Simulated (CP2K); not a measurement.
# Cr (Im-3m) in CP2K: a series of runs

Aim: see how the results for Cr move with the level of theory and the settings. Levels: PBE, LDA, PBEsol, r2SCAN. Tasks: band structure, single point, equation of state.

Everything below comes from runs of CP2K 2026.2. Logs are shortened: lines on timing, memory, paths and dates and some standing lists are left out, and cuts for length are marked.

**1. Starting point**

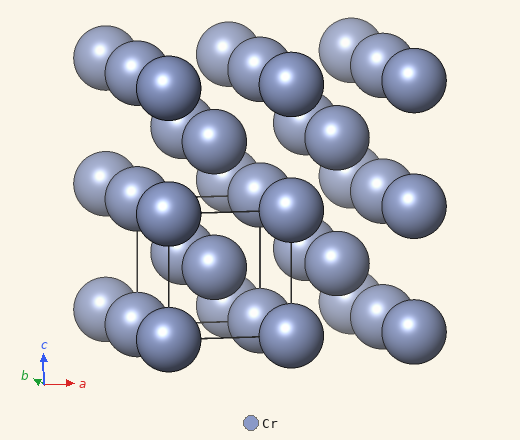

The structure, seen slightly off an axis (chromium light blue).

**2. Band structure, PBE, collinear spin, ferromagnetic start**

Contents of cr_bands.inp:

```
&GLOBAL
  PROJECT cr_bands
  RUN_TYPE ENERGY_FORCE
  PRINT_LEVEL LOW
&END GLOBAL
&FORCE_EVAL
  METHOD QS
  STRESS_TENSOR ANALYTICAL
  &DFT
    BASIS_SET_FILE_NAME BASIS_MOLOPT_UZH
    POTENTIAL_FILE_NAME POTENTIAL_UZH
    UKS T
    MULTIPLICITY 5
    &MGRID
      CUTOFF 450
      REL_CUTOFF 60
      NGRIDS 4
    &END MGRID
    &QS
      METHOD GPW
      EPS_DEFAULT 1.0E-10
    &END QS
    &KPOINTS
      SCHEME MONKHORST-PACK 12 12 12
      GAMMA_CENTERED T
      SYMMETRY T
      SYMMETRY_BACKEND SPGLIB
    &END KPOINTS
    &SCF
      SCF_GUESS ATOMIC
      EPS_SCF 1.0E-6
      MAX_SCF 150
      ADDED_MOS 11 15
      CHOLESKY OFF
      EPS_EIGVAL 1.0E-7
      &DIAGONALIZATION ON
        ALGORITHM STANDARD
      &END DIAGONALIZATION
      &MIXING ON
        METHOD BROYDEN_MIXING
        ALPHA 0.2
        BETA 1.5
        NBUFFER 10
      &END MIXING
      &SMEAR ON
        METHOD FERMI_DIRAC
        ELECTRONIC_TEMPERATURE [K] 116.045
      &END SMEAR
    &END SCF
    &XC
      &XC_FUNCTIONAL
        &GGA_X_PBE
        &END GGA_X_PBE
        &GGA_C_PBE
        &END GGA_C_PBE
      &END XC_FUNCTIONAL
    &END XC
    &PRINT
      &KPOINTS ON
      &END KPOINTS
      &MULLIKEN ON
      &END MULLIKEN
      &MO ON
        ENERGIES T
        OCCUPATION_NUMBERS T
        &EACH
          QS_SCF 0
        &END EACH
        ADD_LAST NUMERIC
      &END MO
      &LOWDIN ON
      &END LOWDIN
      &HIRSHFELD ON
        SHAPE_FUNCTION DENSITY
      &END HIRSHFELD
      &BAND_STRUCTURE
        FILE_NAME bands.bs
        ADDED_MOS 2
        &KPOINT_SET
          UNITS B_VECTOR
          NPOINTS 8
          SPECIAL_POINT GAMMA 0.00000000 0.00000000 0.00000000
          SPECIAL_POINT H 0.50000000 -0.50000000 0.50000000
          SPECIAL_POINT N 0.00000000 0.00000000 0.50000000
          SPECIAL_POINT GAMMA 0.00000000 0.00000000 0.00000000
          SPECIAL_POINT P 0.25000000 0.25000000 0.25000000
          SPECIAL_POINT H 0.50000000 -0.50000000 0.50000000
        &END KPOINT_SET
        &KPOINT_SET
          UNITS B_VECTOR
          NPOINTS 8
          SPECIAL_POINT P 0.25000000 0.25000000 0.25000000
          SPECIAL_POINT N 0.00000000 0.00000000 0.50000000
        &END KPOINT_SET
      &END BAND_STRUCTURE
    &END PRINT
  &END DFT
  &SUBSYS
    &CELL
      A 2.5711422629 0.0000000000 0.0000000000
      B -0.8570474210 2.4240961726 0.0000000000
      C -0.8570474210 -1.2120480863 2.0993288667
      PERIODIC XYZ
    &END CELL
    &COORD
      SCALED
      Cr  0.0000000000 0.0000000000 0.0000000000
    &END COORD
    &KIND Cr
      BASIS_SET TZVP-MOLOPT-PBE-GTH-q14
      POTENTIAL GTH-PBE-q14
      MAGNETIZATION 3.0
    &END KIND
    &PRINT
      &ATOMIC_COORDINATES ON
      &END ATOMIC_COORDINATES
      &CELL ON
      &END CELL
      &SYMMETRY ON
      &END SYMMETRY
    &END PRINT
  &END SUBSYS
  &PRINT
    &FORCES ON
    &END FORCES
    &STRESS_TENSOR ON
    &END STRESS_TENSOR
  &END PRINT
&END FORCE_EVAL
```

Potentials or basis: POTENTIAL_UZH Cr GTH-PBE-q14; TZVP-MOLOPT-PBE-GTH basis.

Command:

```bash
$ OMP_NUM_THREADS=2 cp2k.psmp -i cr_bands.inp -o cr_bands.out
```

cr_bands.out:

```text

 CP2K| version string:                                       CP2K version 2026.2
 CP2K| Input file name                                              cr_bands.inp

 GLOBAL| Force Environment number                                              1
 GLOBAL| Basis set file name                                    BASIS_MOLOPT_UZH
 GLOBAL| Potential file name                                       POTENTIAL_UZH
 GLOBAL| MM Potential file name                                     MM_POTENTIAL
 GLOBAL| Coordinate file name                                      __STD_INPUT__
 GLOBAL| Method name                                                        CP2K
 GLOBAL| Project name                                                   cr_bands
 GLOBAL| Run type                                                   ENERGY_FORCE
 GLOBAL| FFT library                                                       FFTW3
[... 5 lines left out ...]
 GLOBAL| Global print level                                                  LOW
 GLOBAL| Total number of message passing processes                             1
 GLOBAL| Number of threads for this process                                    2
 GLOBAL| CPU model name                                                  UNKNOWN

 CELL| Volume [angstrom^3]:                                            13.084479
 CELL| Vector a [angstrom]:       2.571     0.000     0.000   |a| =     2.571142
 CELL| Vector b [angstrom]:      -0.857     2.424     0.000   |b| =     2.571142
 CELL| Vector c [angstrom]:      -0.857    -1.212     2.099   |c| =     2.571142
 CELL| Angle (b,c), alpha [degree]:                                   109.471221
 CELL| Angle (a,c), beta  [degree]:                                   109.471221
 CELL| Angle (a,b), gamma [degree]:                                   109.471221
 CELL| Numerically orthorhombic:                                              NO
 CELL| Periodicity                                                           XYZ

 CELL_REF| Volume [angstrom^3]:                                        13.084479
 CELL_REF| Vector a [angstrom     2.571     0.000     0.000   |a| =     2.571142
 CELL_REF| Vector b [angstrom    -0.857     2.424     0.000   |b| =     2.571142
 CELL_REF| Vector c [angstrom    -0.857    -1.212     2.099   |c| =     2.571142
 CELL_REF| Angle (b,c), alpha [degree]:                               109.471221
 CELL_REF| Angle (a,c), beta  [degree]:                               109.471221
 CELL_REF| Angle (a,b), gamma [degree]:                               109.471221
 CELL_REF| Numerically orthorhombic:                                          NO
 CELL_REF| Periodicity                                                       XYZ
[... 9 lines left out ...]
 TOTAL NUMBERS AND MAXIMUM NUMBERS

  Total number of            - Atomic kinds:                                   1
                             - Atoms:                                          1
                             - Shell sets:                                     1
                             - Shells:                                        11
                             - Primitive Cartesian functions:                  6
                             - Cartesian basis functions:                     41
                             - Spherical basis functions:                     35

  Maximum angular momentum of- Orbital basis functions:                        3
                             - Local part of the GTH pseudopotential:          2
                             - Non-local part of the GTH pseudopotential:      3

 MODULE QUICKSTEP: ATOMIC COORDINATES IN ANGSTROM

   Atom Kind Element         X             Y             Z       Z(eff)     Mass
      1    1 Cr   24      0.000000      0.000000      0.000000  14.0000  51.9961

 Crystal Symmetry Information
       International Symbol:                                               Im-3m
       Point Group Symbol:                                                  m-3m
       Schoenflies Symbol:                                                  Oh^9
       Number of Symmetry Operations:                                         48

 SCF PARAMETERS         Density guess:                                    ATOMIC
                        --------------------------------------------------------
                        max_scf:                                             150
                        max_scf_history:                                       0
                        max_diis:                                              4
[... 5 lines left out ...]
                        --------------------------------------------------------
                        level_shift [a.u.]:                             0.000000
                        added MOs                                        11   15
[... 83 lines left out ...]

 SCF WAVEFUNCTION OPTIMIZATION

  Step     Update method      Time    Convergence         Total energy    Change
  ------------------------------------------------------------------------------
     1 NoMix/Diag. 0.20E+00   15.5     0.90718034       -87.5357747767 -8.75E+01
     2 Broy./Diag. 0.20E+00   11.5     0.03013154       -87.6754089677 -1.40E-01
     3 Broy./Diag. 0.20E+00   11.5     0.04157000       -87.6846383773 -9.23E-03
     4 Broy./Diag. 0.20E+00   11.7     0.24659962       -88.2180203330 -5.33E-01
     5 Broy./Diag. 0.20E+00   12.0     0.07889658       -86.0099227869  2.21E+00
     6 Broy./Diag. 0.20E+00   12.1     0.48910603       -84.8707147920  1.14E+00
     7 Broy./Diag. 0.20E+00   11.9     0.01899703       -89.0087573813 -4.14E+00
     8 Broy./Diag. 0.20E+00   11.6     0.09220034       -88.7556827207  2.53E-01
     9 Broy./Diag. 0.20E+00   11.0     0.07577438       -86.9985586685  1.76E+00
    10 Broy./Diag. 0.20E+00   10.6     0.01912336       -86.5965006412  4.02E-01
    11 Broy./Diag. 0.20E+00   10.5     0.02980594       -86.6692290065 -7.27E-02
[... 12 lines left out ...]
    24 Broy./Diag. 0.20E+00   10.4     0.00050408       -87.1869053323 -1.96E-04
    25 Broy./Diag. 0.20E+00   10.3     0.00042493       -87.2145305405 -2.76E-02
    26 Broy./Diag. 0.20E+00   10.3     0.00030713       -87.2412070720 -2.67E-02
    27 Broy./Diag. 0.20E+00   10.3     0.00026582       -87.2575818203 -1.64E-02
    28 Broy./Diag. 0.20E+00   10.3     0.00009429       -87.2706369660 -1.31E-02
    29 Broy./Diag. 0.20E+00   10.3     0.00001613       -87.2757446747 -5.11E-03
    30 Broy./Diag. 0.20E+00   10.3     0.00002472       -87.2772068844 -1.46E-03
    31 Broy./Diag. 0.20E+00   10.5     0.00000264       -87.2782965746 -1.09E-03
    32 Broy./Diag. 0.20E+00   10.7     0.00000288       -87.2783224750 -2.59E-05
    33 Broy./Diag. 0.20E+00   10.8     0.00000014       -87.2783212089  1.27E-06

  *** SCF run converged in    33 steps ***

  Electronic density on regular grids:        -13.9999999952        0.0000000048
  Core density on regular grids:               13.9999999996       -0.0000000004
  Total charge density on r-space grids:        0.0000000044
  Total charge density g-space grids:           0.0000000044

  Overlap energy of the core charge distribution:               0.00000000000000
  Self energy of the core charge distribution:               -147.10848588616886
  Core Hamiltonian energy:                                     39.89218470868235
  Hartree energy:                                              30.00381681780809
  Exchange-correlation energy:                                -10.06582868673165
  Electronic entropic energy:                                  -0.00000816246763
  Fermi energy:                                                 0.47081332023363

  Total energy:                                               -87.27832120886843
  Total energy (extrapolated to T->0):                        -87.27831712763462

 MO| ALPHA EIGENVALUES AND OCCUPATION NUMBERS FOR K POINT 1
 MO|
 MO|  Index      Eigenvalue [a.u.]        Eigenvalue [eV]             Occupation
 MO|      1              -2.160484             -58.789753               1.000000
 MO|      2              -1.116966             -30.394188               1.000000
 MO|      3              -1.116966             -30.394188               1.000000
 MO|      4              -1.109792             -30.198970               1.000000
 MO|      5               0.368679              10.032261               1.000000
 MO|      6               0.368679              10.032262               1.000000
[... 356 lines left out ...]
 MO|     19               2.246368              61.126795               0.000000
 MO|     20               2.450211              66.673635               0.000000
 MO| Sum:                                                               6.000000
 MO| E(Fermi):            0.470813 a.u.         12.811482 eV
 MO| Band gap:            0.001225 a.u.          0.033339 eV

 [... the levels of further k-points ...]

  Integrated spin density:                                          0.0000000872
  Integrated absolute spin density:                                 0.0000001086

 !-----------------------------------------------------------------------------!
                     Mulliken Population Analysis

 #  Atom  Element  Kind  Atomic population (alpha,beta) Net charge  Spin moment
       1     Cr       1         7.000000     7.000000     0.000000     0.000000
 # Total charge and spin        7.000000     7.000000     0.000000     0.000000

 !-----------------------------------------------------------------------------!

 !-----------------------------------------------------------------------------!
                           Hirshfeld Charges

  #Atom  Element  Kind  Ref Charge     Population       Spin moment  Net charge
      1       Cr     1      14.000    7.000   7.000            0.000     -0.000

  Total Charge                                                           -0.000
 !-----------------------------------------------------------------------------!

 LOWDIN POPULATION ANALYSIS

 #  Atom  Element  Kind  Atomic population (alpha,beta) Net charge  Spin moment
       1     Cr       1         7.000000     7.000000    -0.000000     0.000000
 # Total charge and spin        7.000000     7.000000    -0.000000     0.000000

 KPOINTS| Band Structure Calculation
 KPOINTS| Number of k-point sets                                               2
 KPOINTS| Number of added MOs/bands                                            2
 KPOINTS| Number of k-points in set    1                                      41
 KPOINTS| In units of b-vector [2pi/Bohr]
 KPOINTS| Special point     1       GAMMA     0.000000     0.000000     0.000000
 KPOINTS| Special point     2           H     0.500000    -0.500000     0.500000
 KPOINTS| Special point     3           N     0.000000     0.000000     0.500000
 KPOINTS| Special point     4       GAMMA     0.000000     0.000000     0.000000
 KPOINTS| Special point     5           P     0.250000     0.250000     0.250000
 KPOINTS| Special point     6           H     0.500000    -0.500000     0.500000
 KPOINTS| Number of k-points in set    2                                       9
 KPOINTS| In units of b-vector [2pi/Bohr]
 KPOINTS| Special point     1           P     0.250000     0.250000     0.250000
 KPOINTS| Special point     2           N     0.000000     0.000000     0.500000

 ENERGY| Total FORCE_EVAL ( QS ) energy [hartree]            -87.278320791846141

 FORCES| Atomic forces [hartree/bohr]
 FORCES|   Atom     x               y               z               |f|
 FORCES|      1 -1.70553910E-14 -1.15571037E-14 -1.21681103E-14   2.39273048E-14
 FORCES| Sum    -1.70553910E-14 -1.15571037E-14 -1.21681103E-14
 FORCES| Total atomic force                                       2.39273048E-14

 STRESS| Analytical stress tensor [bar]
 STRESS|                        x                   y                   z
 STRESS|      x       -2.44074339286E+05  -1.56167909738E+00  -2.82761849928E+00
 STRESS|      y       -1.56167909738E+00  -2.44075539520E+05  -3.85142958484E+00
 STRESS|      z       -2.82761849928E+00  -3.85142958484E+00  -2.44080202316E+05
 STRESS| 1/3 Trace                                            -2.44076693707E+05
 STRESS| Determinant                                          -1.45404864072E+16

 STRESS| Eigenvectors and eigenvalues of the analytical stress tensor [bar]
 STRESS|                        1                   2                   3
 STRESS| Eigenvalues  -2.44083510647E+05  -2.44073372845E+05  -2.44073197630E+05
 STRESS|      x           0.332195066446     -0.142883234023      0.932325489979
 STRESS|      y           0.462316777167      0.886243548832     -0.028906222571
 STRESS|      z           0.822137236341     -0.440632220325     -0.360463050857
```

Run time: 6.3 min. Hardware: 2 threads of Arm Neoverse V2, shared host; peak memory 0.36 GiB.

Results:

- Free energy: -2374.9639 eV
- Pressure: -24.4 GPa
- Net moment: 0.00 μB per cell
- Absolute moment: 0.00 μB per cell

Caveat: the starting moments collapsed, and a magnetic state may lie lower; the basis of atomic orbitals isn't converged, which shifts pressures, moduli and gaps.

**3. Band structure, LDA, collinear spin, ferromagnetic start**

Changes to cr_bands.inp since step 2:

```diff
@@ -10,3 +10,3 @@
     BASIS_SET_FILE_NAME BASIS_MOLOPT_UZH
-    POTENTIAL_FILE_NAME POTENTIAL_UZH
+    POTENTIAL_FILE_NAME GTH_POTENTIALS
     UKS T
@@ -16,3 +16,3 @@
       REL_CUTOFF 60
-      NGRIDS 4
+      NGRIDS 5
     &END MGRID
@@ -20,3 +20,3 @@
       METHOD GPW
-      EPS_DEFAULT 1.0E-10
+      EPS_DEFAULT 1.0E-9
     &END QS
@@ -46,3 +46,3 @@
         METHOD FERMI_DIRAC
-        ELECTRONIC_TEMPERATURE [K] 116.045
+        ELECTRONIC_TEMPERATURE [K] 580.226
       &END SMEAR
@@ -51,6 +51,6 @@
       &XC_FUNCTIONAL
-        &GGA_X_PBE
-        &END GGA_X_PBE
-        &GGA_C_PBE
-        &END GGA_C_PBE
+        &LDA_X
+        &END LDA_X
+        &LDA_C_PW
+        &END LDA_C_PW
       &END XC_FUNCTIONAL
@@ -70,7 +70,2 @@
       &END MO
-      &LOWDIN ON
-      &END LOWDIN
-      &HIRSHFELD ON
-        SHAPE_FUNCTION DENSITY
-      &END HIRSHFELD
       &BAND_STRUCTURE
@@ -105,3 +100,2 @@
     &COORD
-      SCALED
       Cr  0.0000000000 0.0000000000 0.0000000000
@@ -110,3 +104,3 @@
       BASIS_SET TZVP-MOLOPT-PBE-GTH-q14
-      POTENTIAL GTH-PBE-q14
+      POTENTIAL GTH-PADE-q14
       MAGNETIZATION 3.0
```

Potentials or basis: GTH_POTENTIALS Cr GTH-PADE-q14; TZVP-MOLOPT-PBE-GTH basis.

Command:

```bash
$ OMP_NUM_THREADS=2 cp2k.psmp -i cr_bands.inp -o cr_bands.out
```

Run time: 5.7 min. Hardware: 2 threads of Arm Neoverse V2, shared host; peak memory 0.33 GiB.

The run converged. Its results:

```
Free energy     : -2361.7851 eV
Pressure        : -39.3 GPa
Net moment      : 0.00 μB per cell
Absolute moment : 0.00 μB per cell
```

Caveat: the starting moments collapsed, and a magnetic state may lie lower; the pressure on the cell as given is tens of GPa; the basis of atomic orbitals isn't converged, which shifts pressures, moduli and gaps.

**4. Band structure, PBEsol, collinear spin, ferromagnetic start**

Changes to cr_bands.inp since step 3:

```diff
@@ -10,3 +10,3 @@
     BASIS_SET_FILE_NAME BASIS_MOLOPT_UZH
-    POTENTIAL_FILE_NAME GTH_POTENTIALS
+    POTENTIAL_FILE_NAME POTENTIAL_UZH
     UKS T
@@ -20,3 +20,3 @@
       METHOD GPW
-      EPS_DEFAULT 1.0E-9
+      EPS_DEFAULT 1.0E-10
     &END QS
@@ -51,6 +51,6 @@
       &XC_FUNCTIONAL
-        &LDA_X
-        &END LDA_X
-        &LDA_C_PW
-        &END LDA_C_PW
+        &GGA_X_PBE_SOL
+        &END GGA_X_PBE_SOL
+        &GGA_C_PBE_SOL
+        &END GGA_C_PBE_SOL
       &END XC_FUNCTIONAL
@@ -75,3 +75,3 @@
           UNITS B_VECTOR
-          NPOINTS 8
+          NPOINTS 10
           SPECIAL_POINT GAMMA 0.00000000 0.00000000 0.00000000
@@ -85,3 +85,3 @@
           UNITS B_VECTOR
-          NPOINTS 8
+          NPOINTS 10
           SPECIAL_POINT P 0.25000000 0.25000000 0.25000000
@@ -104,3 +104,3 @@
       BASIS_SET TZVP-MOLOPT-PBE-GTH-q14
-      POTENTIAL GTH-PADE-q14
+      POTENTIAL GTH-PBE-q14
       MAGNETIZATION 3.0
```

Potentials or basis: POTENTIAL_UZH Cr GTH-PBE-q14; TZVP-MOLOPT-PBE-GTH basis.

Command:

```bash
$ OMP_NUM_THREADS=2 cp2k.psmp -i cr_bands.inp -o cr_bands.out
```

It took 3.4 min on 2 threads of Arm Neoverse V2, shared host; peak memory 0.36 GiB.

The run converged. Its results:

* Free energy: -2371.5090 eV
* Pressure: -31.6 GPa
* Net moment: 0.00 μB per cell
* Absolute moment: 0.00 μB per cell

Caveat: the starting moments collapsed, and a magnetic state may lie lower; the pressure on the cell as given is tens of GPa; the potentials were made for another functional, which shifts forces and pressure; the basis of atomic orbitals isn't converged, which shifts pressures, moduli and gaps.

(Part 1 of 2 ends here.)
